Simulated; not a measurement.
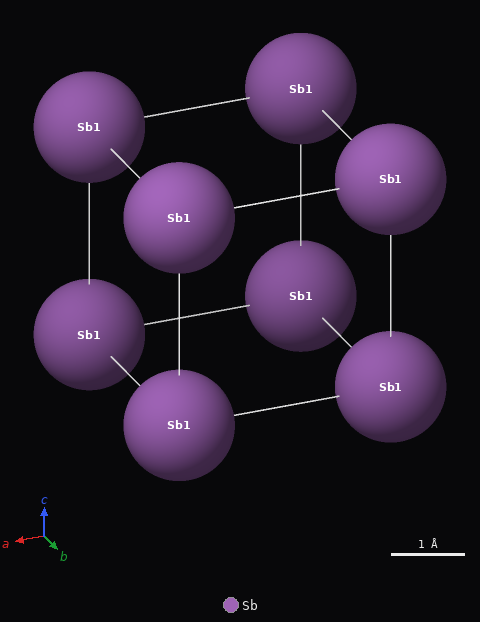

*The structure (spheres-only view of the cell of the calculation, seen at an oblique angle; atoms are numbered from 1 in the order of the input).*

# Single-point calculation, with input and output: Sb (charge −0.25)

Sb (Pm-3m, 1 atom in the cell, total charge −0.25), computed with DFT PBE, scalar-relativistic, plane waves, PAW, no spin polarisation.

The structure derives from an entry of the Crystallography Open Database. Figures and captions count atoms from 1; the log counts them from 0 in places.

### Input file
```yaml
crystal:
  lattice:
    - [3.16, 0.0, 0.0]
    - [0.0, 3.16, 0.0]
    - [0.0, 0.0, 3.16]
  atoms:
    - { symbol: Sb, position: [0.0, 0.0, 0.0] }
total_charge: -0.25
basis:
  ecutwfc: 500
  fft_grid_basis: typed
kpoints:
  mp_grid: { grid: [10, 10, 10] }
hamiltonian:
  xc: pbe
scf:
  occupations: { method: gaussian, width: 0.05 }
output:
  forces: true
  stress: true
  eigenvalues: true
  bader: true
  write_density: true
  volumetric_format: npy
```

Run on 2 threads of Intel Xeon (Sapphire Rapids), 64 GiB of memory available, shared host.

Run as:
```bash
dft run input.yaml --threads 2 --pin off --max-ram 5120MiB --backend cpu --events-out ev --progress --plain --runs-dir out
```

### What the program printed
```
Engine: dft, x86_64-unknown-linux-gnu
Pseudopotentials: kind: paw
Pseudopotential: Sb, paw, valence charge 15, recommended cutoff 420 eV (normal), Sb.paw
Functional definition: PBE
  parameter kappa = 0.804
  parameter beta = 0.06672455060314922
  exchange = pbe_x(kappa = kappa, mu = beta*pi^2/3)
  correlation = pbe_c(beta = beta)
Crystal: 1 atoms, lattice volume = 31.554 Å³
Basis set: ecut = 500 eV, 799 PW (Γ), exchange–correlation on 48×48×48 points (8 copies of the dense FFT grid, shifted against one another)
Bands: 12, of which v1, the nominal top of the filled ones, is band 8 counted from 1 (7 counted from 0)
Symmetry: 48 space group operations
Space group: Pm-3m (ITA 221), of the structure as read, at distance tolerance 3.2e-5 Å
k-points: 56 of 1000
Non-local potential: Sb, projectors of the file, l = 0: 2, l = 1: 2, l = 2: 2, l = 3: 2
PAW form: soft (Blöchl's): semilocal exchange-correlation on the pseudo side does not see the compensation charge
PAW one-centre angular grid: Sb, 590 points (default); XC on 64 Gauss nodes
Initial density: superposition of atomic densities (neutral atoms scaled as one to the charged cell's electrons: chi_scale 0, normalization atom), corrected by the library's trained network
Initial wavefunctions: pseudopotential atomic-orbital guess
Functional: x = pbe(κ = 0.804, μ = 0.2195149727645171), c = pbe(β = 0.06672455060314922)
SCF iter   1: F=—  HF=-6482.370904 eV  |F-HF|=—  |Δ(HF+E_count)|=         —  Δρ=4.20e-2  dr2=5.01e-1  ethr=1.77e-3  ⟨swp⟩=5.6  Hψ=3986  notcnv=0
preconditioner: auto → none  [insulator: Δε(μ)=0.109 eV  Ē_g=11.671 eV  σ=0.050 eV  W_gap=0.52  n_scr=6 (ndim 8)  ℏωp=15.1 eV  f_vac=0.004  D(μ)=1.08/eV (n_scr^D=6)  ε∞_Penn≈2.7]
SCF iter   2: F=—  HF=-6482.109566 eV  |F-HF|=—  |Δ(HF+E_count)|=   2.61e-1  Δρ=5.87e-3  dr2=1.07e-2  ethr=1.77e-3  ⟨swp⟩=2.7  Hψ=1859  notcnv=0  defer=23
SCF iter   3: F=—  HF=-6482.102758 eV  |F-HF|=—  |Δ(HF+E_count)|=   6.81e-3  Δρ=1.22e-3  dr2=4.28e-4  ethr=7.01e-5  ⟨swp⟩=3.0  Hψ=1276  notcnv=0  defer=23
SCF iter   4: F=—  HF=-6482.102446 eV  |F-HF|=—  |Δ(HF+E_count)|=   3.12e-4  Δρ=2.34e-4  dr2=6.74e-6  ethr=2.81e-6  ⟨swp⟩=2.0  Hψ=1017  notcnv=0  defer=23
SCF iter   5: F=—  HF=-6482.102459 eV  |F-HF|=—  |Δ(HF+E_count)|=   1.29e-5  Δρ=2.74e-5  dr2=1.42e-7  ethr=4.42e-8  ⟨swp⟩=3.0  Hψ=1084  notcnv=0  defer=23
SCF iter   6: F=-6482.102459 eV  HF=-6482.102459 eV  |F-HF|=2.98e-10  |Δ(HF+E_count)|=   1.27e-8  Δρ=2.46e-6  dr2=1.20e-9  ethr=6.56e-10  ⟨swp⟩=7.4  Hψ=3087  notcnv=0
SCF 1 converged in 6 iterations: F = -6482.102459 eV  dr2 = 1.20e-9
  greatest PAW one-centre occupation: 0.996 electrons in one spin orbital (limit 2), on the Sb atom at site 0 (counted from 0), in its partial waves of l = 2
SCF converged after 6 iterations
Free energy (F): -6482.102459 eV
Harris-Foulkes:  -6482.102459 eV  (|F-HF|=2.98e-10)
Internal energy: -6482.101086 eV  (E = F + TS)
E sigma→0 (E₀):  -6482.101772 eV
Entropy (-TS):   -0.001373 eV (-1.373 meV/atom)
Fermi energy:    9.565450 eV
--- Per-component energies (eV) ---
  E_band       = -175.339257
  E_kinetic    = 209.016067
  E_local      = -1612.847658  (includes V_loc(G=0)·N_el)
  E_nonlocal   = 362.488483
  E_hartree    = 729.406235
  E_xc         = -140.396351
  E_vxc        = -98.788966  (∫ρ·V_xc dr)
  E_paw        = -4575.239773  (= ΣΔE_a)
  E_vpaw       = -494.020311  (= ΣTr[D̂ρ^β])
  E_aug_tail   = -0.000001  (compensation charges beyond the density's cutoff)
  E_ewald      = -1454.528087
  E_smearing   = -0.001373  (= −TS)
  E_closure    = 0.000000  (closes the sum)
  E_deformation_potential = -3.539349  (in the stress; not in F)
  Σ components = -6482.102459   (vs F -6482.102459, Δ=0.00e0)
--- Forces (eV/Å), atoms counted from 1 ---
  atom   1  Sb    -0.00000000     0.00000000    -0.00000000
  max |Σ_I F_I| component: 1.07e-31 eV/Å
--- Stress (GPa, compression-positive) ---
       -1.871166       0.000000       0.000000
        0.000000      -1.871166       0.000000
        0.000000       0.000000      -1.871166
  P = ⅓ Tr σ = -1.8712 GPa (-18.712 kbar)
--- Band table (eV; the first three rows and the last of 56) ---
  k-point 0: bands = ["-19.8990", "-19.8990", "-19.7554", "-19.7554", "-19.7554", "-2.8984", "12.1834", "12.1834", "12.1834", "16.0640", "16.0640", "16.8336"]
  k-point 1: bands = ["-19.8985", "-19.8865", "-19.7590", "-19.7590", "-19.7551", "-2.7613", "10.6677", "12.3164", "12.3164", "16.1829", "16.6353", "18.1497"]
  k-point 2: bands = ["-19.8972", "-19.8537", "-19.7683", "-19.7683", "-19.7544", "-2.3589", "8.3162", "12.6946", "12.6946", "16.5368", "17.0545", "21.1474"]
  k-point 55: bands = ["-19.8328", "-19.8328", "-19.8328", "-19.6901", "-19.6901", "4.2999", "7.5648", "7.5648", "7.5648", "13.9141", "13.9141", "13.9141"]
--- Bader charges: 1 site ---
  site symbol  charge [e]  shift [e]
     0     Sb     -0.2500     0.0000
  estimated error of the sums over rays = 8.0e-7 e
```

### Results in brief

```csv
quantity,value
outcome,converged
space group (tolerance 0.01 Å),Pm-3m (221)
electrons treated,15.250
free energy,−6482.1025 eV
Fermi energy,9.565 eV
gap on the k-point mesh,none (metallic)
pressure,−1.87 GPa
largest force (length of the vector),under 0.001 eV/Å
wall time,1.9 s (CPU time 3.2 s)
peak memory,0.36 GiB
```
